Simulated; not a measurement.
# The crystal structure of LiGaBr₄

LiGaBr₄ (space group P2₁/c, No. 14), a = 7.198 Å, b = 6.543 Å, c = 13.135 Å and β = 92.8°. The picture shows the structure after relaxing cell and atoms with LDA.

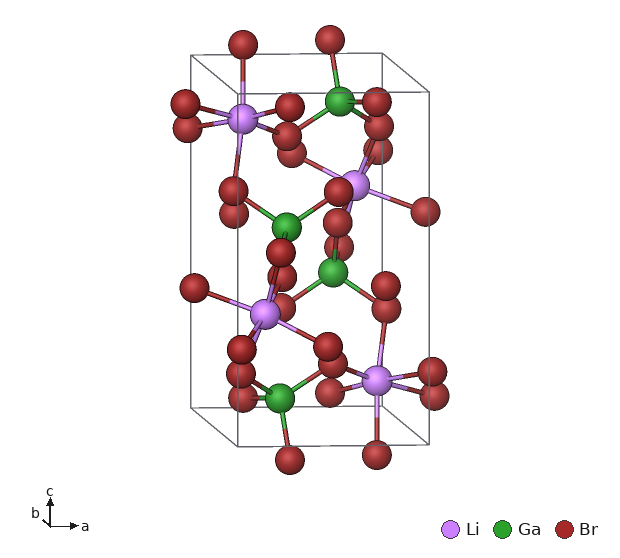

Thin lines mark the conventional cell. Atoms beyond the cell are drawn where they complete the neighbours of those inside.

**How many Br atoms surround each Li, and how are they arranged?** Six Br, at the corners of a distorted octahedron, two at 2.57–2.61 Å and four at 2.70–2.76 Å.

**By how many Br atoms is Ga surrounded, and in which shape?** Four Br, at the corners of a tetrahedron, 2.30–2.35 Å away.

The structure is taken as given: this run doesn't tell whether it is the form that the compound takes at room conditions.

Run time: 2.3 min on 4 threads of Arm Neoverse V2, shared host (cell relaxation, LDA, LiGaBr4, 24 atoms, k-mesh 4×4×2, cutoff 420 eV).
